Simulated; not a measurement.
Geometry relaxation of SiC (part 1 of 2)

- system: SiC (slab, 6 atoms in the cell)
- method: DFT LDA, scalar-relativistic, plane waves, PAW, PAW set soft_1, no spin polarisation

The structure derives from an entry of the Crystallography Open Database. The input holds or restrains some coordinates. Forces given for the steps count only the free coordinates. Figures and captions count atoms from 1; the log counts them from 0 in places.

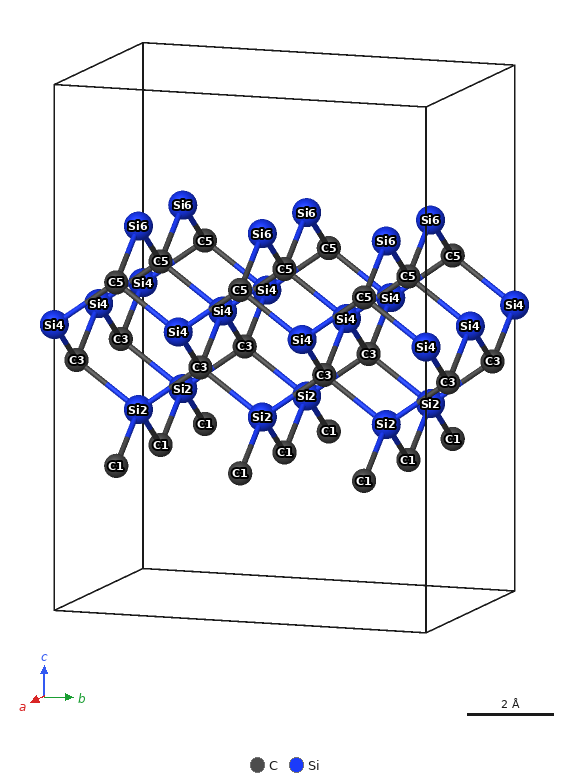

*The starting structure (ball-and-stick view of the 2 × 3 repeat of the cell, with the vacuum cut short, seen slightly off an axis; atoms are numbered from 1 in the order of the input). An atom can appear more than once, as a periodic image.*

Near neighbours in the periodic cell (some may lie outside the picture): C has 2 Si at 1.87 Å; Si has 4 C at 1.87 Å; C has 4 Si at 1.87 Å; Si has 2 C at 1.87 Å.

### Results in brief

| quantity | value |
| --- | --- |
| outcome | converged under the restraints of the input |
| electrons treated | 24 |
| free energy | −2550.0368 eV |
| work function, top face | 5.77 eV |
| work function, bottom face | 7.56 eV |
| Fermi energy | −1.050 eV |
| gap on the k-point mesh | none (metallic) |
| final volume | 181.89 Å³ |
| work function (upper face) | 5.77 eV |
| largest force (length of the vector) at the end, held atoms and coordinates included | 2.290 eV/Å |
| hardware | 4 threads of Arm Neoverse N1, 98 GiB of memory available, shared host |
| wall time | 17 s (CPU time 64 s) |
| peak memory | 0.43 GiB |

### Remarks

Warnings of the run: the PAW datasets were made with another functional.

### Input file
```yaml
crystal:
  lattice:
    - [3.0611126038, 0.0, 0.0]
    - [0.0, 3.0611126038, 0.0]
    - [0.0, 0.0, 19.4113337004]
  atoms:
    - { symbol: C, position: [0.0, 0.5, 0.3606140674] }
    - { symbol: Si, position: [0.5, 0.5, 0.4163684405] }
    - { symbol: C, position: [0.5, 0.0, 0.4721228135] }
    - { symbol: Si, position: [0.0, 0.0, 0.5278771865] }
    - { symbol: C, position: [0.0, 0.5, 0.5836315595] }
    - { symbol: Si, position: [0.5, 0.5, 0.6393859326] }
basis:
  ecutwfc: 420
kpoints:
  mp_grid: { grid: [9, 9, 1] }
hamiltonian:
  xc: lda
  pseudopotentials: { kind: paw, paw: { folder: soft_1 } }
scf:
  occupations: { method: gaussian, width: 0.05 }
output:
  forces: true
  eigenvalues: true
relax:
  adjacent_minimum: "off"
  f_tol: 0.03
  max_steps: 50
  constraints: [{ sites: [0, 1, 2] }]
efield:
  axis: 3
  dipole_correction: true
  ramp_width: 0.04
```

Launch command:
```bash
dft run input.yaml --threads 4 --pin off --max-ram 12288MiB --backend cpu --events-out ev --progress --plain --runs-dir out
```

### Log
```
Warning: [file] the record states the generating functional pbe (its physics header spells it `PBE`), which answers neither for hamiltonian.xc's functional nor for the lda family's — results may be inconsistent (PPs are generated against a specific XC)
Warning: [file] the record states the generating functional pbe (its physics header spells it `PBE`), which answers neither for hamiltonian.xc's functional nor for the lda family's — results may be inconsistent (PPs are generated against a specific XC)
Engine: dft, aarch64-unknown-linux-gnu
Pseudopotentials: kind: paw
Pseudopotential: C, paw, valence charge 4, recommended cutoff 420 eV (normal), [file]
Pseudopotential: Si, paw, valence charge 4, recommended cutoff 420 eV (normal), [file]
Functional definition: SPW92
  exchange = slater_x
  correlation = pw_c
Crystal: 6 atoms, lattice volume = 181.892 Å³
Basis set: ecut = 420 eV, 3561 PW (Γ)
Bands: 18, of which v1, the nominal top of the filled ones, is band 12 counted from 1 (11 counted from 0)
Symmetry: 4 space group operations
Space group: Pmm2 (ITA 25), of the structure as read, at distance tolerance 5.7e-5 Å
k-points: 25 of 81
Non-local potential: C, projectors of the file, l = 0: 2, l = 1: 2, l = 2: 1
Non-local potential: Si, projectors of the file, l = 0: 2, l = 1: 2, l = 2: 1
PAW form: soft (Blöchl's): semilocal exchange-correlation on the pseudo side does not see the compensation charge
PAW frozen core: C, regenerated for the run's functional, and the local potential with it (the file was generated under x = pbe(κ = 0.804, μ = 0.2195149727645171), c = pbe(β = 0.06672455060314922))
PAW frozen core: Si, regenerated for the run's functional, and the local potential with it (the file was generated under x = pbe(κ = 0.804, μ = 0.2195149727645171), c = pbe(β = 0.06672455060314922))
PAW one-centre angular grid: C, 110 points (default); XC on 64 Gauss nodes
PAW one-centre angular grid: Si, 110 points (default); XC on 64 Gauss nodes
Initial density: superposition of atomic densities (neutral atoms: chi_scale 0, normalization atom)
Initial wavefunctions: pseudopotential atomic-orbital guess
Functional: x = slater, c = lda
SCF iter   1: F=—  HF=-2555.363586 eV  |F-HF|=—  |Δ(HF+E_count)|=         —  Δρ=8.63e-2  dr2=4.05e1  ethr=3.10e-3  p=-0.000 e·Å  D=-1.62e-7 V/Å  ΔV_dip=0.00 eV  dr2_dipole=1.29e1  V_vac-E_F(+/−)=8.39/8.39 eV  ⟨swp⟩=9.8  Hψ=3688  notcnv=0  defer=2
efield: sawtooth ramp at fractional position 0.9800 (placed from the atoms, in the widest stretch of the axis that holds none; the zero of the levels goes with the place), width 0.0400; the density the first Hamiltonian is built on has a dipole p = -0.000 e·Å; the dipole correction subtracts the counter field D = -1.62e-7 V/Å, which shifts the + side's vacuum level by +0.00 eV against the − side's; the planar-averaged density in the ramp window peaks in size at 3.5e-7 e/Å³
preconditioner: auto → LDOS  [metal: Δε(μ)=0.024 eV  Ē_g=11.049 eV  σ=0.050 eV  W_gap=0.25  n_scr=12 (ndim 8)  ℏωp=13.5 eV  f_vac=0.521  D(μ)=3.13/eV (n_scr^D=10)  β→1.0]
SCF iter   2: F=—  HF=-2554.392720 eV  |F-HF|=—  |Δ(HF+E_count)|=   9.71e-1  Δρ=7.61e-2  dr2=6.01e1  ethr=3.10e-3  p=0.212 e·Å  D=2.11e-1 V/Å  ΔV_dip=-4.10 eV  dr2_dipole=2.12e1  V_vac-E_F(+/−)=4.98/9.08 eV  ⟨swp⟩=4.9  Hψ=1694  notcnv=0  defer=39
SCF iter   3: F=—  HF=-2550.127928 eV  |F-HF|=—  |Δ(HF+E_count)|=    4.26e0  Δρ=1.39e-2  dr2=5.83e-1  ethr=3.10e-3  p=0.109 e·Å  D=1.08e-1 V/Å  ΔV_dip=-2.10 eV  dr2_dipole=5.76e-2  V_vac-E_F(+/−)=5.64/7.74 eV  ⟨swp⟩=3.9  Hψ=1231  notcnv=0  defer=41
SCF iter   4: F=—  HF=-2550.039831 eV  |F-HF|=—  |Δ(HF+E_count)|=   8.81e-2  Δρ=4.26e-3  dr2=8.87e-2  ethr=2.43e-3  p=0.107 e·Å  D=1.06e-1 V/Å  ΔV_dip=-2.06 eV  dr2_dipole=2.21e-2  V_vac-E_F(+/−)=5.68/7.74 eV  ⟨swp⟩=3.8  Hψ=1034  notcnv=0  defer=37
SCF iter   5: F=—  HF=-2550.032844 eV  |F-HF|=—  |Δ(HF+E_count)|=   6.99e-3  Δρ=2.01e-3  dr2=2.32e-2  ethr=3.70e-4  p=0.100 e·Å  D=9.93e-2 V/Å  ΔV_dip=-1.93 eV  dr2_dipole=3.90e-3  V_vac-E_F(+/−)=5.72/7.65 eV  ⟨swp⟩=2.7  Hψ=725  notcnv=0  defer=37
SCF iter   6: F=—  HF=-2550.030455 eV  |F-HF|=—  |Δ(HF+E_count)|=   2.39e-3  Δρ=9.19e-4  dr2=3.46e-3  ethr=9.65e-5  p=0.098 e·Å  D=9.74e-2 V/Å  ΔV_dip=-1.89 eV  dr2_dipole=4.58e-4  V_vac-E_F(+/−)=5.74/7.63 eV  ⟨swp⟩=2.4  Hψ=576  notcnv=0  defer=37
SCF iter   7: F=—  HF=-2550.030038 eV  |F-HF|=—  |Δ(HF+E_count)|=   4.17e-4  Δρ=3.02e-4  dr2=4.23e-4  ethr=1.44e-5  p=0.096 e·Å  D=9.51e-2 V/Å  ΔV_dip=-1.85 eV  dr2_dipole=4.76e-6  V_vac-E_F(+/−)=5.75/7.59 eV  ⟨swp⟩=2.2  Hψ=586  notcnv=0  defer=37
SCF iter   8: F=—  HF=-2550.029992 eV  |F-HF|=—  |Δ(HF+E_count)|=   4.60e-5  Δρ=8.77e-5  dr2=6.55e-5  ethr=1.76e-6  p=0.094 e·Å  D=9.39e-2 V/Å  ΔV_dip=-1.82 eV  dr2_dipole=1.26e-5  V_vac-E_F(+/−)=5.75/7.57 eV  ⟨swp⟩=2.4  Hψ=704  notcnv=0  defer=37
SCF iter   9: F=-2550.029988 eV  HF=-2550.029993 eV  |F-HF|=4.77e-6  |Δ(HF+E_count)|=   3.78e-7  Δρ=5.14e-5  dr2=1.08e-5  ethr=9.38e-8  p=0.094 e·Å  D=9.37e-2 V/Å  ΔV_dip=-1.82 eV  dr2_dipole=3.95e-7  V_vac-E_F(+/−)=5.74/7.56 eV  ⟨swp⟩=17.2  Hψ=3540  notcnv=0
SCF 1 converged in 9 iterations: F = -2550.029988 eV  dr2 = 1.08e-5
  greatest PAW one-centre occupation: 0.680 electrons in one spin orbital (limit 2), on the C atom at site 0 (counted from 0), in its partial waves of l = 0
relax step   1: F+E_penalty+E_count = -2550.02998792 eV  Δ(F+E_penalty+E_count) = +0.000e0 eV  max|allowed force component| = 5.139e-1 eV/Å  Δτ_max = 0.0000 Å  (9 SCF iters, dr2 threshold 2.25e-5 eV, accepted)
Initial density: handed on by an earlier stage of this run
Initial wavefunctions: those handed on with the density
iter 1 solved again at ethr=8.62e-6 eV; its pass at ethr=3.10e-3 eV (dr2=2.07e-3 eV) is discarded
SCF iter   1: F=—  HF=-2550.036097 eV  |F-HF|=—  |Δ(HF+E_count)|=         —  Δρ=8.96e-4  dr2=2.11e-3  ethr=8.62e-6  p=0.094 e·Å  D=9.37e-2 V/Å  ΔV_dip=-1.82 eV  dr2_dipole=1.07e-4  V_vac-E_F(+/−)=5.75/7.57 eV  ⟨swp⟩=2.6  Hψ=1816  notcnv=0  defer=39
efield: sawtooth ramp at fractional position 0.9800 (handed on by an earlier solve), width 0.0400; the density the first Hamiltonian is built on has a dipole p = 0.094 e·Å; the dipole correction subtracts the counter field D = 9.37e-2 V/Å, which shifts the + side's vacuum level by -1.82 eV against the − side's; the planar-averaged density in the ramp window peaks in size at 9.0e-7 e/Å³
preconditioner: auto → LDOS  [metal: Δε(μ)=0.035 eV  Ē_g=9.924 eV  σ=0.050 eV  W_gap=0.36  n_scr=12 (ndim 8)  ℏωp=13.5 eV  f_vac=0.528  D(μ)=4.17/eV (n_scr^D=12)  β→1.0]
SCF iter   2: F=—  HF=-2550.035775 eV  |F-HF|=—  |Δ(HF+E_count)|=   3.23e-4  Δρ=4.77e-4  dr2=7.60e-4  ethr=8.62e-6  p=0.094 e·Å  D=9.35e-2 V/Å  ΔV_dip=-1.82 eV  dr2_dipole=1.08e-4  V_vac-E_F(+/−)=5.75/7.57 eV  ⟨swp⟩=2.3  Hψ=722  notcnv=0  defer=39
SCF iter   3: F=—  HF=-2550.035585 eV  |F-HF|=—  |Δ(HF+E_count)|=   1.90e-4  Δρ=1.28e-4  dr2=1.35e-4  ethr=3.17e-6  p=0.094 e·Å  D=9.32e-2 V/Å  ΔV_dip=-1.81 eV  dr2_dipole=2.55e-5  V_vac-E_F(+/−)=5.75/7.56 eV  ⟨swp⟩=2.1  Hψ=640  notcnv=0  defer=39
SCF iter   4: F=—  HF=-2550.035575 eV  |F-HF|=—  |Δ(HF+E_count)|=   9.53e-6  Δρ=7.50e-5  dr2=4.66e-5  ethr=5.61e-7  p=0.094 e·Å  D=9.31e-2 V/Å  ΔV_dip=-1.81 eV  dr2_dipole=1.46e-5  V_vac-E_F(+/−)=5.75/7.56 eV  ⟨swp⟩=2.1  Hψ=656  notcnv=0  defer=39
SCF iter   5: F=-2550.035567 eV  HF=-2550.035572 eV  |F-HF|=4.66e-6  |Δ(HF+E_count)|=   3.27e-6  Δρ=2.90e-5  dr2=5.14e-6  ethr=6.88e-8  p=0.093 e·Å  D=9.28e-2 V/Å  ΔV_dip=-1.80 eV  dr2_dipole=5.00e-7  V_vac-E_F(+/−)=5.76/7.56 eV  ⟨swp⟩=13.1  Hψ=2795  notcnv=0
SCF 2 converged in 5 iterations: F = -2550.035567 eV  dr2 = 5.14e-6
relax step   2: F+E_penalty+E_count = -2550.03556741 eV  Δ(F+E_penalty+E_count) = -5.579e-3 eV  max|allowed force component| = 2.204e-1 eV/Å  Δτ_max = 0.0140 Å  (5 SCF iters, dr2 threshold 1.65e-5 eV, accepted)
SCF iter   1: F=—  HF=-2550.037150 eV  |F-HF|=—  |Δ(HF+E_count)|=         —  Δρ=7.38e-4  dr2=1.53e-3  ethr=6.61e-5  p=0.093 e·Å  D=9.28e-2 V/Å  ΔV_dip=-1.80 eV  dr2_dipole=6.75e-5  V_vac-E_F(+/−)=5.76/7.56 eV  ⟨swp⟩=3.1  Hψ=1313  notcnv=0  defer=39
efield: sawtooth ramp at fractional position 0.9800 (handed on by an earlier solve), width 0.0400; the density the first Hamiltonian is built on has a dipole p = 0.093 e·Å; the dipole correction subtracts the counter field D = 9.28e-2 V/Å, which shifts the + side's vacuum level by -1.80 eV against the − side's; the planar-averaged density in the ramp window peaks in size at 9.0e-7 e/Å³
preconditioner: auto → LDOS  [metal: Δε(μ)=0.034 eV  Ē_g=9.930 eV  σ=0.050 eV  W_gap=0.35  n_scr=12 (ndim 8)  ℏωp=13.5 eV  f_vac=0.528  D(μ)=4.08/eV (n_scr^D=12)  β→1.0]
SCF iter   2: F=—  HF=-2550.036945 eV  |F-HF|=—  |Δ(HF+E_count)|=   2.05e-4  Δρ=3.96e-4  dr2=5.92e-4  ethr=6.37e-6  p=0.093 e·Å  D=9.29e-2 V/Å  ΔV_dip=-1.80 eV  dr2_dipole=1.02e-4  V_vac-E_F(+/−)=5.76/7.56 eV  ⟨swp⟩=2.2  Hψ=926  notcnv=0  defer=39
SCF iter   3: F=—  HF=-2550.036811 eV  |F-HF|=—  |Δ(HF+E_count)|=   1.34e-4  Δρ=1.24e-4  dr2=1.20e-4  ethr=2.47e-6  p=0.093 e·Å  D=9.26e-2 V/Å  ΔV_dip=-1.80 eV  dr2_dipole=2.01e-5  V_vac-E_F(+/−)=5.77/7.56 eV  ⟨swp⟩=2.1  Hψ=639  notcnv=0  defer=39
SCF iter   4: F=—  HF=-2550.036802 eV  |F-HF|=—  |Δ(HF+E_count)|=   9.17e-6  Δρ=7.24e-5  dr2=3.88e-5  ethr=4.98e-7  p=0.093 e·Å  D=9.26e-2 V/Å  ΔV_dip=-1.80 eV  dr2_dipole=1.14e-5  V_vac-E_F(+/−)=5.77/7.56 eV  ⟨swp⟩=2.2  Hψ=625  notcnv=0  defer=39
SCF iter   5: F=—  HF=-2550.036800 eV  |F-HF|=—  |Δ(HF+E_count)|=   2.58e-6  Δρ=2.58e-5  dr2=3.70e-6  ethr=1.62e-7  p=0.093 e·Å  D=9.23e-2 V/Å  ΔV_dip=-1.79 eV  dr2_dipole=3.06e-7  V_vac-E_F(+/−)=5.77/7.56 eV  ⟨swp⟩=2.3  Hψ=655  notcnv=0  defer=39
SCF iter   6: F=-2550.036799 eV  HF=-2550.036799 eV  |F-HF|=3.94e-7  |Δ(HF+E_count)|=   4.04e-7  Δρ=1.34e-5  dr2=6.36e-7  ethr=1.27e-8  p=0.093 e·Å  D=9.24e-2 V/Å  ΔV_dip=-1.79 eV  dr2_dipole=7.38e-8  V_vac-E_F(+/−)=5.77/7.56 eV  ⟨swp⟩=12.8  Hψ=2708  notcnv=0
SCF 3 converged in 6 iterations: F = -2550.036799 eV  dr2 = 6.36e-7
```
